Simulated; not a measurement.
## Charge state −1 of Se_F in InF3 (R-3c)

How does the lattice of InF3 (R-3c) respond to Se_F at charge −1, and which states lie at the filling edge? The model is a cell of 64 host atoms with 1 F taken out and 1 Se put in.

Program: an electronic-structure code. Level of theory: plane-wave PAW DFT, PBEsol; relaxation and single points of a defect supercell at fixed charge in a uniform background. Results are calculated unless marked as measured.

## (1) The starting structure

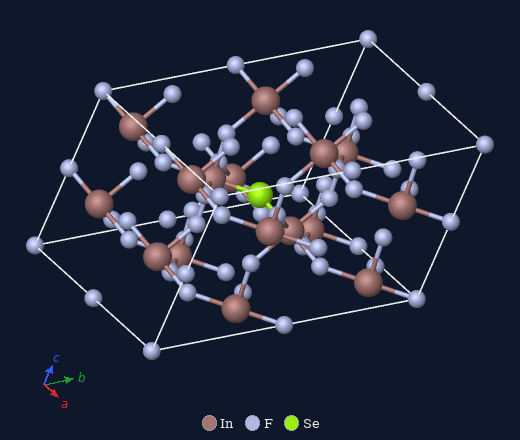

The cell as given, slightly off an axis (indium brown, fluorine light blue, selenium green). Bonds to atoms that aren't drawn are left out. Some periodic images of atoms are drawn too.

The cell holds 64 atoms: 16 In, 47 F and 1 Se. Cell: a = 11.500 Å, b = 11.500 Å, c = 11.500 Å, α = 55.9°, β = 55.9°, γ = 55.9°. It derives from InF3 (space group R-3c). Nearest the centre at fractional (0.313, 0.437, 0.625): Se16 at 0.00 Å, In57 at 2.08 Å, In10 at 2.08 Å, F12 at 2.93 Å, F36 at 2.93 Å, F11 at 2.93 Å, F19 at 2.93 Å, F30 at 2.95 Å. The cell carries charge −1.

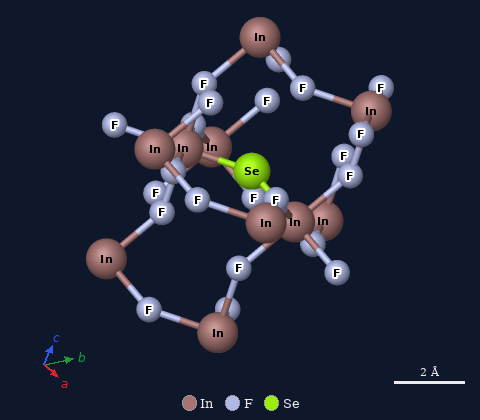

The atoms within 5 Å of the centre.

Known beforehand: the electronic dielectric constant, (2.34, 2.34, 2.39), and the static one, (6.02, 6.02, 6.89), from a response run on this crystal (DFPT, PBEsol) at that run's own cell.

The cell's shortest repeat is 10.8 Å.

## (2) Relaxation, PBEsol

Random displacements of about 0.05 Å break the site symmetry at the start, so that the relaxation can reach a distorted minimum if there is one. Forces are taken at one point at (¼, ¼, ¼). The cell holds 1 electron more than the neutral one, with a uniform background that keeps it neutral on the whole.

qm1.relax/input.yaml reads:

```yaml
crystal:
  lattice:
    - [5.39353936, 3.1139614, 9.66800456]
    - [-5.39353936, 3.1139614, 9.66800456]
    - [0.0, -6.2279228, 9.66800456]
  atoms:
    - { symbol: In, position: [0.0, 0.0, 0.0] }
    - { symbol: In, position: [0.25, 0.25, 0.25] }
    - { symbol: F, position: [0.43667034, 0.125, 0.31332966] }
    - { symbol: F, position: [0.125, 0.31332966, 0.43667034] }
    - { symbol: F, position: [0.18667034, 0.06332966, 0.375] }
    - { symbol: F, position: [0.375, 0.18667034, 0.06332966] }
    - { symbol: F, position: [0.06332966, 0.375, 0.18667034] }
    - { symbol: F, position: [0.31332966, 0.43667034, 0.125] }
    - { symbol: In, position: [0.0, 0.0, 0.5] }
    - { symbol: In, position: [0.25, 0.25, 0.75] }
    - { symbol: F, position: [0.43667034, 0.125, 0.81332966] }
    - { symbol: F, position: [0.125, 0.31332966, 0.93667034] }
    - { symbol: F, position: [0.18667034, 0.06332966, 0.875] }
    - { symbol: F, position: [0.375, 0.18667034, 0.56332966] }
    - { symbol: F, position: [0.06332966, 0.375, 0.68667034] }
    - { symbol: Se, position: [0.31332966, 0.43667034, 0.625] }
    - { symbol: In, position: [0.0, 0.5, 0.0] }
    - { symbol: In, position: [0.25, 0.75, 0.25] }
    - { symbol: F, position: [0.43667034, 0.625, 0.31332966] }
    - { symbol: F, position: [0.125, 0.81332966, 0.43667034] }
    - { symbol: F, position: [0.18667034, 0.56332966, 0.375] }
    - { symbol: F, position: [0.375, 0.68667034, 0.06332966] }
    - { symbol: F, position: [0.06332966, 0.875, 0.18667034] }
    - { symbol: F, position: [0.31332966, 0.93667034, 0.125] }
    - { symbol: In, position: [0.0, 0.5, 0.5] }
    - { symbol: In, position: [0.25, 0.75, 0.75] }
    - { symbol: F, position: [0.43667034, 0.625, 0.81332966] }
    - { symbol: F, position: [0.125, 0.81332966, 0.93667034] }
    - { symbol: F, position: [0.18667034, 0.56332966, 0.875] }
    - { symbol: F, position: [0.375, 0.68667034, 0.56332966] }
    - { symbol: F, position: [0.06332966, 0.875, 0.68667034] }
    - { symbol: F, position: [0.31332966, 0.93667034, 0.625] }
    - { symbol: In, position: [0.5, 0.0, 0.0] }
    - { symbol: In, position: [0.75, 0.25, 0.25] }
    - { symbol: F, position: [0.93667034, 0.125, 0.31332966] }
    - { symbol: F, position: [0.625, 0.31332966, 0.43667034] }
    - { symbol: F, position: [0.68667034, 0.06332966, 0.375] }
    - { symbol: F, position: [0.875, 0.18667034, 0.06332966] }
    - { symbol: F, position: [0.56332966, 0.375, 0.18667034] }
    - { symbol: F, position: [0.81332966, 0.43667034, 0.125] }
    - { symbol: In, position: [0.5, 0.0, 0.5] }
    - { symbol: In, position: [0.75, 0.25, 0.75] }
    - { symbol: F, position: [0.93667034, 0.125, 0.81332966] }
    - { symbol: F, position: [0.625, 0.31332966, 0.93667034] }
    - { symbol: F, position: [0.68667034, 0.06332966, 0.875] }
    - { symbol: F, position: [0.875, 0.18667034, 0.56332966] }
    - { symbol: F, position: [0.56332966, 0.375, 0.68667034] }
    - { symbol: F, position: [0.81332966, 0.43667034, 0.625] }
    - { symbol: In, position: [0.5, 0.5, 0.0] }
    - { symbol: In, position: [0.75, 0.75, 0.25] }
    - { symbol: F, position: [0.93667034, 0.625, 0.31332966] }
    - { symbol: F, position: [0.625, 0.81332966, 0.43667034] }
    - { symbol: F, position: [0.68667034, 0.56332966, 0.375] }
    - { symbol: F, position: [0.875, 0.68667034, 0.06332966] }
    - { symbol: F, position: [0.56332966, 0.875, 0.18667034] }
    - { symbol: F, position: [0.81332966, 0.93667034, 0.125] }
    - { symbol: In, position: [0.5, 0.5, 0.5] }
    - { symbol: In, position: [0.75, 0.75, 0.75] }
    - { symbol: F, position: [0.93667034, 0.625, 0.81332966] }
    - { symbol: F, position: [0.625, 0.81332966, 0.93667034] }
    - { symbol: F, position: [0.68667034, 0.56332966, 0.875] }
    - { symbol: F, position: [0.875, 0.68667034, 0.56332966] }
    - { symbol: F, position: [0.56332966, 0.875, 0.68667034] }
    - { symbol: F, position: [0.81332966, 0.93667034, 0.625] }
  host:
    repeats: [2, 2, 2]
    atoms:
      - { symbol: In, position: [0.0, 0.0, 0.0] }
      - { symbol: In, position: [0.5, 0.5, 0.5] }
      # ... 6 more atoms of the perfect host
total_charge: -1
basis:
  ecutwfc: 420
  xc_grid: 2
hamiltonian:
  xc: pbesol
kpoints:
  mp_grid: { grid: [1, 1, 1], shift: [0.25, 0.25, 0.25] }
scf:
  occupations: { method: fixed }
  max_iter: 60
output:
  forces: true
  charged_corrections:
    epsilon: [2.34, 2.34, 2.39]
    static_epsilon: [6.02, 6.02, 6.89]
    defect_position: [0.31333, 0.43667, 0.625]
relax:
  f_tol: 0.02
  max_steps: 80
  random_displacement: { amplitude: 0.05, seed: 9400 }
checkpoint:
  write: "../qm1.relax.run"
  compress: false
  write_wavefunctions: true
  write_every: 100000
```

Started as:

```bash
dft run input.yaml --threads 4 --pin off --max-ram 7536MiB --backend cpu --events-out ev --progress --plain --runs-dir out
```

Numbers of over 12 decimals in the logs are rounded to 6 here.

The log of the run:

```text
[... repeated set-up lines and file paths are left out, and long positions are rounded to six places ...]
Engine: dft, aarch64-unknown-linux-gnu
Pseudopotentials: kind: paw
Pseudopotential: In, paw, valence charge 13, recommended cutoff 420 eV (normal), In.paw
Pseudopotential: F, paw, valence charge 7, recommended cutoff 420 eV (normal), F.paw
Pseudopotential: Se, paw, valence charge 16, recommended cutoff 420 eV (normal), Se.paw
Functional definition: PBEsol
  exchange = pbesol_x
  correlation = pbesol_c
Crystal: 64 atoms, lattice volume = 974.261 Å³
Basis set: ecut = 420 eV, 19017 PW (Γ), exchange–correlation on 160×160×160 points (8 copies of the dense FFT grid, shifted against one another)
Bands: 341, of which v1, the nominal top of the filled ones, is band 277 counted from 1 (276 counted from 0)
Symmetry: 1 space group operations
k-points: 1
Non-local potential: In, projectors of the file, l = 0: 2, l = 1: 2, l = 2: 2, l = 3: 2
Non-local potential: F, projectors of the file, l = 0: 2, l = 1: 2, l = 2: 1
Non-local potential: Se, projectors of the file, l = 0: 2, l = 1: 2, l = 2: 3, l = 3: 1
PAW form: soft (Blöchl's): semilocal exchange-correlation on the pseudo side does not see the compensation charge
PAW frozen core: In, regenerated for the run's functional, and the local potential with it (the file was generated under x = pbe(κ = 0.804, μ = 0.219515), c = pbe(β = 0.066725))
PAW frozen core: F, regenerated for the run's functional, and the local potential with it (the file was generated under x = pbe(κ = 0.804, μ = 0.219515), c = pbe(β = 0.066725))
PAW frozen core: Se, regenerated for the run's functional, and the local potential with it (the file was generated under x = pbe(κ = 0.804, μ = 0.219515), c = pbe(β = 0.066725))
PAW one-centre angular grid: In, 590 points (default); XC on 64 Gauss nodes
PAW one-centre angular grid: F, 110 points (default); XC on 64 Gauss nodes
PAW one-centre angular grid: Se, 590 points (default); XC on 64 Gauss nodes
Initial density: superposition of atomic densities (neutral atoms scaled as one to the charged cell's electrons: chi_scale 0, normalization atom), corrected by the library's trained network
Initial wavefunctions: pseudopotential atomic-orbital guess
Functional: x = pbesol(κ = 0.804, μ = 0.123457), c = pbesol(β = 0.046)
SCF iter   1: F=—  HF=-131466.591575 eV  |F-HF|=—  |Δ(HF+E_count)|=         —  Δρ=2.02e-2  dr2=4.01e0  ethr=1.77e-3  ⟨swp⟩=5.0  Hψ=1021  notcnv=0  defer=62
preconditioner: auto → Resta (q_TF=auto, 2.483 Å⁻¹)  ε∞=3.4  [insulator: Δε(μ)=1.798 eV  Ē_g=17.864 eV  n_scr=264 (ndim 8)  ℏωp=27.7 eV  f_vac=0.216  ε∞_Penn≈3.4]
SCF iter   2: F=—  HF=-131465.426370 eV  |F-HF|=—  |Δ(HF+E_count)|=    1.17e0  Δρ=4.45e-3  dr2=4.16e-1  ethr=7.25e-4  ⟨swp⟩=2.0  Hψ=478  notcnv=0  defer=62
SCF iter   3: F=—  HF=-131465.328729 eV  |F-HF|=—  |Δ(HF+E_count)|=   9.76e-2  Δρ=1.87e-3  dr2=4.76e-2  ethr=7.50e-5  ⟨swp⟩=2.0  Hψ=649  notcnv=0  defer=62
SCF iter   4: F=—  HF=-131465.319800 eV  |F-HF|=—  |Δ(HF+E_count)|=   8.93e-3  Δρ=8.70e-4  dr2=7.47e-3  ethr=8.60e-6  ⟨swp⟩=2.0  Hψ=564  notcnv=0  defer=62
SCF iter   5: F=—  HF=-131465.319731 eV  |F-HF|=—  |Δ(HF+E_count)|=   6.91e-5  Δρ=3.18e-4  dr2=1.97e-3  ethr=1.35e-6  ⟨swp⟩=2.0  Hψ=564  notcnv=0  defer=62
SCF iter   6: F=—  HF=-131465.319485 eV  |F-HF|=—  |Δ(HF+E_count)|=   2.47e-4  Δρ=1.17e-4  dr2=1.40e-4  ethr=3.55e-7  ⟨swp⟩=2.0  Hψ=562  notcnv=0  defer=62
SCF iter   7: F=—  HF=-131465.319584 eV  |F-HF|=—  |Δ(HF+E_count)|=   9.94e-5  Δρ=8.65e-5  dr2=5.43e-5  ethr=2.53e-8  ⟨swp⟩=2.0  Hψ=562  notcnv=0  defer=62
SCF iter   8: F=-131465.319589 eV  HF=-131465.319586 eV  |F-HF|=2.75e-6  |Δ(HF+E_count)|=   2.34e-6  Δρ=1.47e-5  dr2=2.91e-6  ethr=1.81e-9  ⟨swp⟩=3.0  Hψ=1187  notcnv=0
SCF 1 converged in 8 iterations: F = -131465.319589 eV  dr2 = 2.91e-6
  greatest PAW one-centre occupation: 1.000 electrons in one spin orbital (limit 2), on the Se atom at site 15 (counted from 0), in its partial waves of l = 2
relax step   1: F+E_penalty+E_count = -131465.31958904 eV  Δ(F+E_penalty+E_count) = +0.000e0 eV  max|allowed force component| = 6.480e0 eV/Å  Δτ_max = 0.0000 Å  (8 SCF iters, dr2 threshold 1.00e-5 eV, accepted)
[... the SCF cycles and remarks between the steps are left out from here to the last step ...]
relax step   2: F+E_penalty+E_count = -131468.47586340 eV  Δ(F+E_penalty+E_count) = -3.156e0 eV  max|allowed force component| = 3.329e0 eV/Å  Δτ_max = 0.1948 Å  (8 SCF iters, dr2 threshold 1.00e-4 eV, accepted)
relax step   3: F+E_penalty+E_count = -131469.60776143 eV  Δ(F+E_penalty+E_count) = -1.132e0 eV  max|allowed force component| = 1.940e0 eV/Å  Δτ_max = 0.1949 Å  (6 SCF iters, dr2 threshold 1.00e-4 eV, accepted)
relax step   4: F+E_penalty+E_count = -131470.23336731 eV  Δ(F+E_penalty+E_count) = -6.256e-1 eV  max|allowed force component| = 8.622e-1 eV/Å  Δτ_max = 0.1919 Å  (6 SCF iters, dr2 threshold 1.00e-4 eV, accepted)
relax step   5: F+E_penalty+E_count = -131470.61241283 eV  Δ(F+E_penalty+E_count) = -3.790e-1 eV  max|allowed force component| = 4.225e-1 eV/Å  Δτ_max = 0.2000 Å  (6 SCF iters, dr2 threshold 1.00e-4 eV, accepted)
relax step   6: F+E_penalty+E_count = -131470.72736414 eV  Δ(F+E_penalty+E_count) = -1.150e-1 eV  max|allowed force component| = 1.486e-1 eV/Å  Δτ_max = 0.1762 Å  (6 SCF iters, dr2 threshold 3.53e-5 eV, accepted)
relax step   7: F+E_penalty+E_count = -131470.73087265 eV  Δ(F+E_penalty+E_count) = -3.509e-3 eV  max|allowed force component| = 5.504e-2 eV/Å  Δτ_max = 0.0205 Å  (6 SCF iters, dr2 threshold 2.73e-6 eV, accepted)
SCF iter   1: F=—  HF=-131470.733278 eV  |F-HF|=—  |Δ(HF+E_count)|=         —  Δρ=9.29e-4  dr2=3.78e-3  ethr=6.97e-6  ⟨swp⟩=5.0  Hψ=748  notcnv=0  defer=62
SCF iter   2: F=—  HF=-131470.732098 eV  |F-HF|=—  |Δ(HF+E_count)|=   1.18e-3  Δρ=3.90e-4  dr2=5.19e-4  ethr=6.83e-7  ⟨swp⟩=2.0  Hψ=595  notcnv=0  defer=62
SCF iter   3: F=—  HF=-131470.731989 eV  |F-HF|=—  |Δ(HF+E_count)|=   1.09e-4  Δρ=8.40e-5  dr2=3.13e-5  ethr=9.37e-8  ⟨swp⟩=2.0  Hψ=562  notcnv=0  defer=56
SCF iter   4: F=—  HF=-131470.731630 eV  |F-HF|=—  |Δ(HF+E_count)|=   3.59e-4  Δρ=3.49e-5  dr2=7.01e-6  ethr=5.65e-9  ⟨swp⟩=2.0  Hψ=562  notcnv=0  defer=56
SCF iter   5: F=—  HF=-131470.731631 eV  |F-HF|=—  |Δ(HF+E_count)|=   4.55e-7  Δρ=1.19e-5  dr2=1.23e-6  ethr=1.26e-9  ⟨swp⟩=2.0  Hψ=420  notcnv=0  defer=56
SCF iter   6: F=—  HF=-131470.731631 eV  |F-HF|=—  |Δ(HF+E_count)|=   1.15e-7  Δρ=4.57e-6  dr2=1.78e-7  ethr=2.22e-10  ⟨swp⟩=2.0  Hψ=562  notcnv=0  defer=56
SCF iter   7: F=-131470.731631 eV  HF=-131470.731631 eV  |F-HF|=6.11e-9  |Δ(HF+E_count)|=   3.11e-9  Δρ=1.42e-6  dr2=1.83e-8  ethr=1.81e-11  ⟨swp⟩=4.0  Hψ=920  notcnv=0
SCF 8 converged in 7 iterations: F = -131470.731631 eV  dr2 = 1.83e-8
relax step   8: F+E_penalty+E_count = -131470.73163103 eV  Δ(F+E_penalty+E_count) = -7.584e-4 eV  max|allowed force component| = 1.860e-2 eV/Å  Δτ_max = 0.0112 Å  (7 SCF iters, accepted)
NSCF: frozen V_eff on 1 k-points
the band table was solved once a step of the walk had ended and its energy, with any forces and stress, was formed, with the checks that follow a solve (1395 applications of the Hamiltonian). They found nothing against the state; [...]
SCF converged after 7 iterations
Free energy (F): -131470.731631 eV
Harris-Foulkes:  -131470.731631 eV  (|F-HF|=6.11e-9)
Internal energy: -131470.731631 eV  (E = F + TS)
E sigma→0 (E₀):  -131470.731631 eV
Fermi energy:    4.368568 eV
--- Per-component energies (eV) ---
  E_band       = -3650.443160
  E_kinetic    = 13727.489699
  E_local      = -54340.450194  (includes V_loc(G=0)·N_el)
  E_nonlocal   = 8864.071972
  E_hartree    = 21205.659997
  E_xc         = -7158.321635
  E_vxc        = -6395.853563  (∫ρ·V_xc dr)
  E_paw        = -76447.058326  (= ΣΔE_a)
  E_vpaw       = -7917.116151  (= ΣTr[D̂ρ^β])
  E_aug_tail   = 0.095700  (compensation charges beyond the density's cutoff)
  E_ewald      = -37328.996538
  E_core_change = 6.777694  (= ΣΔE_core)
  E_smearing   = -0.000000  (= −TS)
  E_closure    = -0.000000  (closes the sum)
  E_deformation_potential = -11.495155  (in the stress; not in F)
  Σ components = -131470.731631   (vs F -131470.731631, Δ=0.00e0)
--- Forces (eV/Å), atoms counted from 1 ---
  atom   1  In     0.00181887     0.00559820    -0.01304822
  atom   2  In    -0.00033670    -0.01183585     0.00608747
  [... 7 atoms left out ...]
  atom  10  In    -0.01373771     0.00883703     0.00058623
  atom  11  F      0.00820830    -0.00219797     0.00570351
  atom  12  F     -0.00573214    -0.00416219     0.00638713
  [... 1 atom left out ...]
  atom  14  F      0.00585352     0.00590770    -0.00218211
  atom  15  F      0.00190004    -0.00488888     0.00154847
  atom  16  Se     0.01222363     0.00137594     0.00220564
  [... 2 atoms left out ...]
  atom  19  F     -0.00199612     0.00902314    -0.00638123
  [... 10 atoms left out ...]
  atom  30  F      0.00055015     0.00613638     0.00058105
  [... 5 atoms left out ...]
  atom  36  F      0.00765666     0.00157558    -0.00596416
  [... 20 atoms left out ...]
  atom  57  In    -0.00968457    -0.01859576     0.00197855
  [... 7 atoms left out ...]
  max |Σ_I F_I| component: 2.40e-5 eV/Å
--- Charged-cell corrections in eV (Makov–Payne, q = -1.000 e, ε = [6.020, 6.020, 6.890]) ---
  F (periodic)     = -131470.731631  (uncorrected; the corrections below are reported, never added to it)
  E_corr1          = +0.333087  (monopole, q²α_M/2ε̄L, of the cell on which ε is isotropic)
  F Makov-Payne    = -131470.398544  (F + E_corr1; no measured alignment; for a localised charge, not one spread in a band: unchecked)
  no potential alignment in this run, which stands beside a crystal: run the host's input off dft write-host-input, and read the two finished runs by dft place-levels (neither reads a slab, a wire or a sheet, whose cell leaves a vacuum)
--- Band table (eV) ---
  k-point 0: bands = ["-41.5027", "-41.4986", "-41.3890", "-41.3609", [... 333 left out ...] "14.8346", "14.9186", "15.0225", "15.0884"]
--- Relaxed structure (8 steps of the walk, 8 accepted, 0 SCFs on fresh bases) ---
  F+E_penalty+E_count = -131470.73163103 eV   max|allowed force component| = 1.860e-2 eV/Å
  atoms:
    - { symbol: In, position: [0.004878, -0.001642, -0.001949] }
    - { symbol: In, position: [0.251393, 0.248587, 0.250626] }
    [... 7 atoms left out ...]
    - { symbol: In, position: [0.243885, 0.255206, 0.753475] }
    - { symbol: F, position: [0.436604, 0.120981, 0.815122] }
    - { symbol: F, position: [0.112816, 0.293004, 0.965428] }
    [... 1 atom left out ...]
    - { symbol: F, position: [0.374984, 0.183435, 0.565561] }
    - { symbol: F, position: [0.045334, 0.348667, 0.702037] }
    - { symbol: Se, position: [0.229311, 0.521010, 0.624866] }
    [... 2 atoms left out ...]
    - { symbol: F, position: [0.457355, 0.637571, 0.284446] }
    [... 10 atoms left out ...]
    - { symbol: F, position: [0.401637, 0.704876, 0.547902] }
    [... 5 atoms left out ...]
    - { symbol: F, position: [0.629287, 0.313666, 0.434789] }
    [... 20 atoms left out ...]
    - { symbol: In, position: [0.495131, 0.506443, 0.496320] }
    [... 7 atoms left out ...]
```

Elapsed: 2.2 min, on 4 threads of Arm Neoverse V1, shared host; peak memory 2.2 GiB; 8.3 min of CPU time.

Step by step:

| step | energy less that of the first step (eV) | largest force component (eV/Å) |
| --- | --- | --- |
| 1 | 0.0000 | 6.4801 |
| 2 | -3.1563 | 3.3293 |
| 3 | -4.2882 | 1.9400 |
| 4 | -4.9138 | 0.8622 |
| 5 | -5.2928 | 0.4225 |
| 6 | -5.4078 | 0.1486 |
| 7 | -5.4113 | 0.0550 |
| 8 | -5.4120 | 0.0186 |

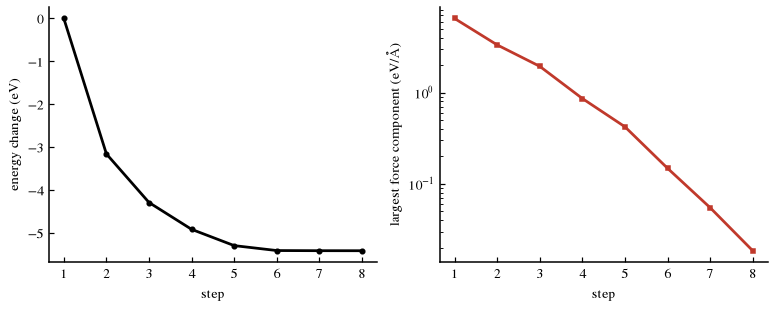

Energy and largest force along the relaxation.

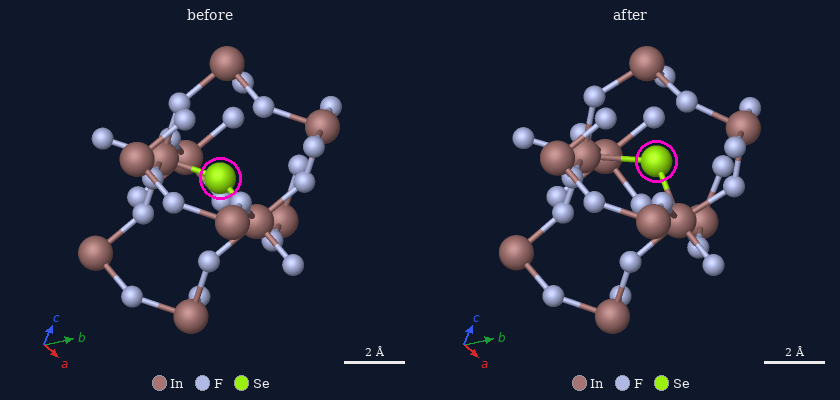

Before and after: the atoms that start within 5 Å of the centre. Se16, which moves most, is ringed if it is among them.

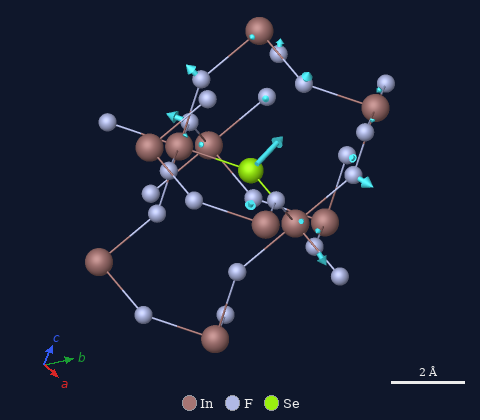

Displacements in the relaxation from the typed sites near the centre, exaggerated, the mean shift taken out; the longest in the cell stands for 0.91 Å.

The atoms that moved most (Å, from the sites as typed, ahead of the random displacement, the mean shift of all atoms taken out):

```csv
atom,dx,dy,dz,length
Se16,-0.909,0.001,0.000,0.909
F15,0.044,-0.235,-0.282,0.370
F30,0.045,0.235,0.282,0.370
F19,0.043,0.282,0.040,0.288
F12,0.043,-0.281,-0.039,0.287
F29,-0.005,-0.144,0.218,0.262
F21,-0.002,0.144,-0.218,0.261
F20,-0.098,0.124,-0.050,0.165
```

The largest force component ends at 0.0186 eV/Å, within the tolerance of 0.02 eV/Å. The energy fell by 5.41 eV, counted from the randomly displaced start.

Neighbours of Se16 at the end:

```
atom  distance (Å)
In10         2.490
In57         2.490
 F20         2.923
 F59         2.923
 F30         3.133
 F15         3.133
 F21         3.169
 F29         3.171
```

(Part 1 of 2 ends here.)

[Logs are printed without paths, hosts, clocks, repeated set-up lines and the standing remarks that a program may print on its own settings, such as how far it seeks lower states.]

[Hosts, paths, dates, database ids (printed as entryN), source tags and the programs' standing remarks are cut or masked in the printed files.]

[A defect's name tells the site on which it was built; relaxed atoms can leave that site.]

[For some hosts the program warned that the k-mesh of the response run may be too coarse for force constants and the static dielectric constant; such warnings are not shown here.]
